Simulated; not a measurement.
# Field-gradient calculation, with input and output: Ti₃O (part 1 of 2)

- system: Ti₃O (24 atoms in the cell)
- method: DFT, PBE, plane waves, PAW, no spin polarisation

The structure derives from a Materials Project entry. Figures and captions count atoms from 1; the log counts them from 0 in places.

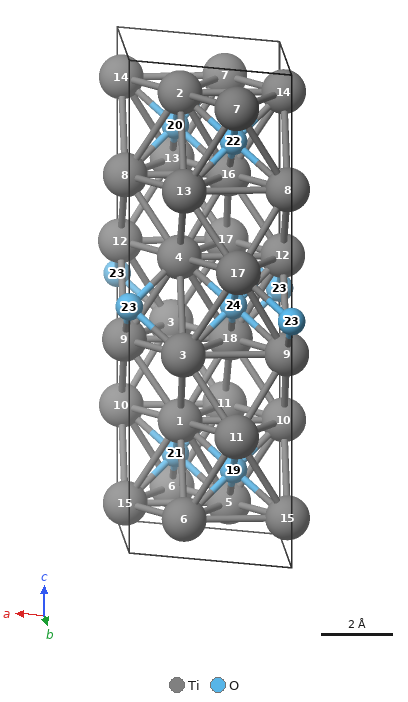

The structure as given in the input (ball-and-stick view of the cell of the calculation, seen at an oblique angle; atoms are numbered from 1 in the order of the input). Near neighbours in the crystal (not all of them lie inside the picture): Ti has 2 O at 2.11 to 2.12 Å and 12 Ti at 2.79 to 3.07 Å; O has 6 Ti at 2.11 to 2.12 Å.

### Key numbers

- outcome: converged
- space group (tolerance 0.01 Å): P312 (149)
- electrons treated: 252
- free energy: −48417.2476 eV
- Fermi energy: 14.407 eV
- pressure: 1.59 GPa
- field gradient V_zz (10²¹ V/m²): Ti 1.39, Ti 0.83, Ti 1.42, Ti 1.42, Ti 0.83, Ti 0.83, Ti 0.83, Ti 1.39 (the first 8 of 24 sites)
- largest force (length of the vector), held atoms and coordinates included: 0.094 eV/Å
- hardware: 1 thread of AMD EPYC (Zen 4), 64 GiB of memory available, shared host
- wall time: 3.9 min
- peak memory: 1 GiB

### Notes

Settings chosen away from the usual ones: scf.convergence.dr2_threshold = 1e-11, scf.eigensolver.kind = "davidson".

### The input
```yaml
crystal:
  lattice:
    - [5.1353410209, 0.0, 0.0]
    - [-2.5676705105, 4.4473357812, 0.0]
    - [0.0, 0.0, 14.23533773]
  atoms:
    - { symbol: Ti, position: [0.6617325933, 0.6612717567, 0.25553414] }
    - { symbol: Ti, position: [0.6622076533, 0.6621314467, 0.92153973] }
    - { symbol: Ti, position: [0.6672004733, 0.9947385667, 0.41146647] }
    - { symbol: Ti, position: [0.6672004733, 0.6724619067, 0.58853353] }
    - { symbol: Ti, position: [0.3378685533, 0.3377923467, 0.07846027] }
    - { symbol: Ti, position: [0.6622076533, 7.62067e-05, 0.07846027] }
    - { symbol: Ti, position: [0.3378685533, 7.62067e-05, 0.92153973] }
    - { symbol: Ti, position: [0.9995391633, 0.6612717567, 0.74446586] }
    - { symbol: Ti, position: [0.0052614333, 0.6724619067, 0.41146647] }
    - { symbol: Ti, position: [0.9995391633, 0.3382674067, 0.25553414] }
    - { symbol: Ti, position: [0.3387282433, 0.0004608367, 0.25553414] }
    - { symbol: Ti, position: [0.0052614333, 0.3327995267, 0.58853353] }
    - { symbol: Ti, position: [0.6617325933, 0.0004608367, 0.74446586] }
    - { symbol: Ti, position: [0.9999237933, 0.3377923467, 0.92153973] }
    - { symbol: Ti, position: [0.9999237933, 0.6621314467, 0.07846027] }
    - { symbol: Ti, position: [0.3387282433, 0.3382674067, 0.74446586] }
    - { symbol: Ti, position: [0.3275380933, 0.9947385667, 0.58853353] }
    - { symbol: Ti, position: [0.3275380933, 0.3327995267, 0.41146647] }
    - { symbol: O, position: [0.3333333333, 0.6666666667, 0.1667908] }
    - { symbol: O, position: [0.6666666667, 0.3333333333, 0.83305533] }
    - { symbol: O, position: [0.6666666667, 0.3333333333, 0.16694467] }
    - { symbol: O, position: [0.3333333333, 0.6666666667, 0.8332092] }
    - { symbol: O, position: [0.0, 0.0, 0.5] }
    - { symbol: O, position: [0.3333333333, 0.6666666667, 0.5] }
kpoints:
  mp_grid: { grid: [8, 8, 3] }
scf:
  occupations: { method: fermi_dirac, width: 0.05 }
  convergence: { dr2_threshold: 1.0e-11 }
  eigensolver: { kind: davidson }
hamiltonian:
  xc: pbe
  pseudopotentials: { kind: paw, frozen_core: stored }
output:
  forces: true
  stress: true
  populations: true
  efg: { quadrupole_moments_barn: { Ti: 0.247, O: -0.02558 } }
```

Launched with:
```bash
dft run input.yaml --threads 1 --pin off --max-ram 3072MiB --backend cpu --events-out ev --progress --plain --runs-dir out
```

### Output
```
Engine: dft, x86_64-unknown-linux-gnu
Pseudopotentials: kind: paw
Pseudopotential: Ti, paw, valence charge 12, recommended cutoff 420 eV (normal), Ti.paw
Pseudopotential: O, paw, valence charge 6, recommended cutoff 420 eV (normal), O.paw
Functional definition: PBE
  parameter kappa = 0.804
  parameter beta = 0.06672455060314922
  exchange = pbe_x(kappa = kappa, mu = beta*pi^2/3)
  correlation = pbe_c(beta = beta)
Crystal: 24 atoms, lattice volume = 325.115 Å³
Basis set: ecut = 420 eV, 6353 PW (Γ), exchange–correlation on 72×72×192 points (8 copies of the dense FFT grid, shifted against one another)
Bands: 152, of which v1, the nominal top of the filled ones, is band 126 counted from 1 (125 counted from 0)
Symmetry: 6 space group operations
Space group: P312 (ITA 149), of the structure as read, at distance tolerance 6.9e-5 Å
k-points: 25 of 192 (time reversal used)
Non-local potential: Ti, projectors of the file, l = 0: 3, l = 1: 2, l = 2: 3, l = 3: 1
Non-local potential: O, projectors of the file, l = 0: 2, l = 1: 2, l = 2: 1
PAW form: soft (Blöchl's): semilocal exchange-correlation on the pseudo side does not see the compensation charge
PAW one-centre angular grid: Ti, 590 points (default); XC on 64 Gauss nodes
PAW one-centre angular grid: O, 110 points (default); XC on 64 Gauss nodes
Initial density: superposition of atomic densities (neutral atoms: chi_scale 0, normalization atom), corrected by the library's trained network
Initial wavefunctions: pseudopotential atomic-orbital guess
Functional: x = pbe(κ = 0.804, μ = 0.2195149727645171), c = pbe(β = 0.06672455060314922)
SCF iter   1: F=—  HF=-48417.274531 eV  |F-HF|=—  |Δ(HF+E_count)|=         —  Δρ=7.50e-3  dr2=1.68e-1  ethr=1.77e-3  ⟨swp⟩=5.0  Hψ=15537  notcnv=0
preconditioner: auto → Kerker (q_TF=auto, 2.615 Å⁻¹)  [metal: Δε(μ)=0.010 eV  Ē_g=6.566 eV  σ=0.050 eV  W_gap=0.05  n_scr=94 (ndim 8)  ℏωp=21.4 eV  f_vac=0.000  D(μ)=13.23/eV (n_scr^D=108)]
SCF iter   2: F=—  HF=-48417.255023 eV  |F-HF|=—  |Δ(HF+E_count)|=   1.95e-2  Δρ=3.74e-3  dr2=5.17e-2  ethr=6.68e-5  ⟨swp⟩=3.0  Hψ=7979  notcnv=0
SCF iter   3: F=—  HF=-48417.248447 eV  |F-HF|=—  |Δ(HF+E_count)|=   6.58e-3  Δρ=9.93e-4  dr2=5.18e-3  ethr=2.05e-5  ⟨swp⟩=6.3  Hψ=9034  notcnv=0  defer=6
iter 4 solved again at ethr=1.84e-7 eV; its pass at ethr=2.06e-6 eV (dr2=4.64e-4 eV) is discarded
SCF iter   4: F=—  HF=-48417.248198 eV  |F-HF|=—  |Δ(HF+E_count)|=   2.50e-4  Δρ=3.99e-4  dr2=4.75e-4  ethr=1.84e-7  ⟨swp⟩=4.2  Hψ=18248  notcnv=0
SCF iter   5: F=—  HF=-48417.248096 eV  |F-HF|=—  |Δ(HF+E_count)|=   1.02e-4  Δρ=9.04e-5  dr2=3.38e-5  ethr=1.84e-7  ⟨swp⟩=4.0  Hψ=8268  notcnv=0
SCF iter   6: F=—  HF=-48417.247575 eV  |F-HF|=—  |Δ(HF+E_count)|=   5.21e-4  Δρ=3.71e-5  dr2=3.60e-6  ethr=1.34e-8  ⟨swp⟩=5.4  Hψ=9596  notcnv=0
SCF iter   7: F=—  HF=-48417.247565 eV  |F-HF|=—  |Δ(HF+E_count)|=   9.80e-6  Δρ=1.47e-5  dr2=6.97e-7  ethr=1.43e-9  ⟨swp⟩=4.2  Hψ=9920  notcnv=0
SCF iter   8: F=—  HF=-48417.247565 eV  |F-HF|=—  |Δ(HF+E_count)|=   9.82e-8  Δρ=4.63e-6  dr2=6.01e-8  ethr=2.76e-10  ⟨swp⟩=4.0  Hψ=8333  notcnv=0
SCF iter   9: F=—  HF=-48417.247565 eV  |F-HF|=—  |Δ(HF+E_count)|=   6.50e-9  Δρ=1.43e-6  dr2=6.27e-9  ethr=2.38e-11  ⟨swp⟩=5.3  Hψ=10597  notcnv=0
SCF iter  10: F=—  HF=-48417.247565 eV  |F-HF|=—  |Δ(HF+E_count)|=  9.24e-10  Δρ=2.93e-7  dr2=3.05e-10  ethr=3.26e-12 (applied; sched 2.49e-12)  ⟨swp⟩=4.0  Hψ=8502  notcnv=0
SCF iter  11: F=—  HF=-48417.247565 eV  |F-HF|=—  |Δ(HF+E_count)|=  5.09e-11  Δρ=1.10e-7  dr2=4.64e-11  ethr=2.67e-12 (applied; sched 1.00e-12)  ⟨swp⟩=2.0  Hψ=7048  notcnv=0
iter 12 closing phase opened: the close's accurate solve read dr2=2.80e-11 eV against 1.00e-11 eV; the close is withheld, and while its budget lasts the loop goes on, solving accurately
SCF iter  12: F=-48417.247565 eV  HF=-48417.247565 eV  |F-HF|=0.00e0  |Δ(HF+E_count)|=  7.28e-12  Δρ=3.52e-8  dr2=5.20e-12  ethr=2.67e-12 (applied; sched 1.00e-12)  ⟨swp⟩=2.0  Hψ=20507  notcnv=0
SCF iter  13: F=—  HF=-48417.247565 eV  |F-HF|=—  |Δ(HF+E_count)|=  2.04e-10  Δρ=6.99e-8  dr2=2.80e-11  ethr=1.44e-12 (applied; sched 1.00e-12)  ⟨swp⟩=1.0  Hψ=3800  notcnv=0
SCF iter  14: F=-48417.247565 eV  HF=-48417.247565 eV  |F-HF|=0.00e0  |Δ(HF+E_count)|=    0.00e0  Δρ=2.51e-8  dr2=2.31e-12  ethr=4.33e-12 (applied; sched 1.00e-12)  ⟨swp⟩=4.1  Hψ=11381  notcnv=0
SCF 1 converged in 14 iterations: F = -48417.247565 eV  dr2 = 2.31e-12
  Residual-converged pass: the last iteration was solved by the pass's rule, and is the pass (adopted: true)  max |occ|·‖R‖ = 9.1e-9 eV (tolerance 1.0e-8 eV)  dr2=2.31e-12  dr2_onsite=3.61e-13
  greatest PAW one-centre occupation: 0.999 electrons in one spin orbital (limit 2), on the Ti atom at site 17 (counted from 0), in its partial waves of l = 0
```

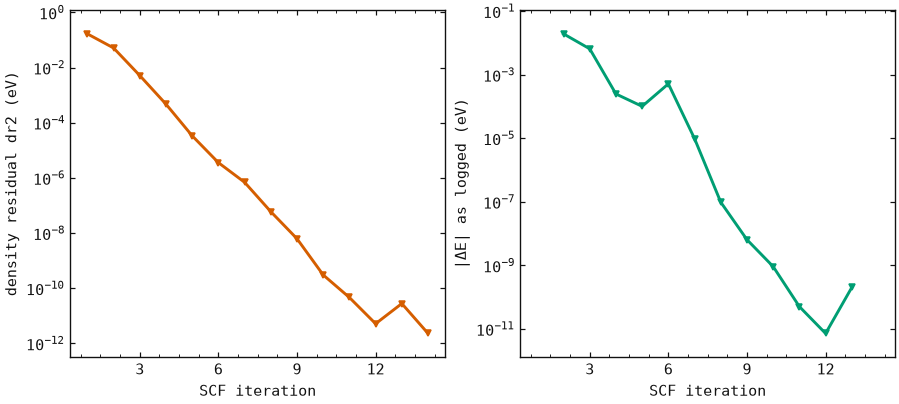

Convergence of the self-consistent field: density residual dr2 and size of the energy change against the SCF iteration. The residual comes down, with one marked jump up, by a factor of about 5, at step 13.

```
SCF converged after 14 iterations
Free energy (F): -48417.247565 eV
Harris-Foulkes:  -48417.247565 eV  (|F-HF|=0.00e0)
Internal energy: -48417.135251 eV  (E = F + TS)
E sigma→0 (E₀):  -48417.191408 eV
Entropy (-TS):   -0.112314 eV (-4.680 meV/atom)
Fermi energy:    14.406970 eV
--- Per-component energies (eV) ---
  E_band       = -2576.373867
  E_kinetic    = 5974.688574
  E_local      = -15910.959706  (includes V_loc(G=0)·N_el)
  E_nonlocal   = 424.165730
  E_hartree    = 6498.341566
  E_xc         = -2208.574411
  E_vxc        = -2776.191456  (∫ρ·V_xc dr)
  E_paw        = -19802.742046  (= ΣΔE_a)
  E_vpaw       = -3284.776310  (= ΣTr[D̂ρ^β])
  E_aug_tail   = 0.016204  (compensation charges beyond the density's cutoff)
  E_ewald      = -23392.071163
  E_smearing   = -0.112314  (= −TS)
  E_closure    = -0.000000  (closes the sum)
  Σ components = -48417.247565   (vs F -48417.247565, Δ=0.00e0)
--- Forces (eV/Å), atoms counted from 1 ---
  atom   1  Ti     0.00479716     0.01489019    -0.07894035
  atom   2  Ti    -0.00149573    -0.00075705    -0.09370376
  atom   3  Ti    -0.01758068     0.01388060     0.08794469
  atom   4  Ti     0.00323062    -0.02216562    -0.08794469
  atom   5  Ti    -0.00009224     0.00167387     0.09370376
  atom   6  Ti    -0.00140349    -0.00091682     0.09370376
  atom   7  Ti     0.00140349    -0.00091682    -0.09370376
  atom   8  Ti    -0.00479716     0.01489019     0.07894035
  atom   9  Ti    -0.00323062    -0.02216562     0.08794469
  atom  10  Ti     0.01049670    -0.01159956    -0.07894035
  atom  11  Ti    -0.01529386    -0.00329063    -0.07894035
  atom  12  Ti    -0.02081130     0.00828501    -0.08794469
  atom  13  Ti     0.01529386    -0.00329063     0.07894035
  atom  14  Ti     0.00009224     0.00167387    -0.09370376
  atom  15  Ti     0.00149573    -0.00075705     0.09370376
  atom  16  Ti    -0.01049670    -0.01159956     0.07894035
  atom  17  Ti     0.01758068     0.01388060    -0.08794469
  atom  18  Ti     0.02081130     0.00828501     0.08794469
  atom  19  O      0.00000000     0.00000000    -0.00631770
  atom  20  O      0.00000000    -0.00000000    -0.00116178
  atom  21  O     -0.00000000     0.00000000     0.00116178
  atom  22  O      0.00000000     0.00000000     0.00631770
  atom  23  O      0.00000000    -0.00000000     0.00000000
  atom  24  O     -0.00000000    -0.00000000    -0.00000000
  max |Σ_I F_I| component: 6.07e-17 eV/Å
--- Stress (GPa, compression-positive) ---
        1.547239      -0.000000      -0.000000
       -0.000000       1.547239       0.000000
       -0.000000       0.000000       1.673166
  P = ⅓ Tr σ = 1.5892 GPa (15.892 kbar)
--- PAW observables at the nuclei: V_zz in 10²¹ V/m², potentials from the cell's mean, atoms counted from 1 ---
  atom   1  Ti V_zz =    +1.392372   η = 0.7389   by run symmetry: allowed   C_q = +8.3159 MHz
            electrostatic potential = -2532.169372 V   contact ρ = none
  atom   2  Ti V_zz =    +0.830629   η = 0.3113   by run symmetry: allowed   C_q = +4.9609 MHz
            electrostatic potential = -2532.163615 V   contact ρ = none
  atom   3  Ti V_zz =    +1.424945   η = 0.6552   by run symmetry: allowed   C_q = +8.5104 MHz
            electrostatic potential = -2532.163504 V   contact ρ = none
  atom   4  Ti V_zz =    +1.424945   η = 0.6552   by run symmetry: allowed   C_q = +8.5104 MHz
            electrostatic potential = -2532.163504 V   contact ρ = none
  atom   5  Ti V_zz =    +0.830629   η = 0.3113   by run symmetry: allowed   C_q = +4.9609 MHz
            electrostatic potential = -2532.163615 V   contact ρ = none
  atom   6  Ti V_zz =    +0.830629   η = 0.3113   by run symmetry: allowed   C_q = +4.9609 MHz
            electrostatic potential = -2532.163615 V   contact ρ = none
  atom   7  Ti V_zz =    +0.830629   η = 0.3113   by run symmetry: allowed   C_q = +4.9609 MHz
            electrostatic potential = -2532.163615 V   contact ρ = none
  atom   8  Ti V_zz =    +1.392372   η = 0.7389   by run symmetry: allowed   C_q = +8.3159 MHz
            electrostatic potential = -2532.169372 V   contact ρ = none
  atom   9  Ti V_zz =    +1.424945   η = 0.6552   by run symmetry: allowed   C_q = +8.5104 MHz
            electrostatic potential = -2532.163504 V   contact ρ = none
  atom  10  Ti V_zz =    +1.392372   η = 0.7389   by run symmetry: allowed   C_q = +8.3159 MHz
            electrostatic potential = -2532.169372 V   contact ρ = none
  atom  11  Ti V_zz =    +1.392372   η = 0.7389   by run symmetry: allowed   C_q = +8.3159 MHz
            electrostatic potential = -2532.169372 V   contact ρ = none
  atom  12  Ti V_zz =    +1.424945   η = 0.6552   by run symmetry: allowed   C_q = +8.5104 MHz
            electrostatic potential = -2532.163504 V   contact ρ = none
  atom  13  Ti V_zz =    +1.392372   η = 0.7389   by run symmetry: allowed   C_q = +8.3159 MHz
            electrostatic potential = -2532.169372 V   contact ρ = none
  atom  14  Ti V_zz =    +0.830629   η = 0.3113   by run symmetry: allowed   C_q = +4.9609 MHz
            electrostatic potential = -2532.163615 V   contact ρ = none
  atom  15  Ti V_zz =    +0.830629   η = 0.3113   by run symmetry: allowed   C_q = +4.9609 MHz
            electrostatic potential = -2532.163615 V   contact ρ = none
  atom  16  Ti V_zz =    +1.392372   η = 0.7389   by run symmetry: allowed   C_q = +8.3159 MHz
            electrostatic potential = -2532.169372 V   contact ρ = none
  atom  17  Ti V_zz =    +1.424945   η = 0.6552   by run symmetry: allowed   C_q = +8.5104 MHz
            electrostatic potential = -2532.163504 V   contact ρ = none
  atom  18  Ti V_zz =    +1.424945   η = 0.6552   by run symmetry: allowed   C_q = +8.5104 MHz
            electrostatic potential = -2532.163504 V   contact ρ = none
  atom  19  O  V_zz =    -0.484656   η = 0.0000   by run symmetry: allowed   C_q = +0.2998 MHz
            electrostatic potential = -626.212146 V   contact ρ = none
  atom  20  O  V_zz =    -0.451992   η = 0.0000   by run symmetry: allowed   C_q = +0.2796 MHz
            electrostatic potential = -626.193643 V   contact ρ = none
  atom  21  O  V_zz =    -0.451992   η = 0.0000   by run symmetry: allowed   C_q = +0.2796 MHz
            electrostatic potential = -626.193643 V   contact ρ = none
  atom  22  O  V_zz =    -0.484656   η = 0.0000   by run symmetry: allowed   C_q = +0.2998 MHz
            electrostatic potential = -626.212146 V   contact ρ = none
  atom  23  O  V_zz =    -0.370402   η = 0.0000   by run symmetry: allowed   C_q = +0.2291 MHz
            electrostatic potential = -626.172609 V   contact ρ = none
  atom  24  O  V_zz =    -0.458018   η = 0.0000   by run symmetry: allowed   C_q = +0.2833 MHz
            electrostatic potential = -626.199983 V   contact ρ = none
```
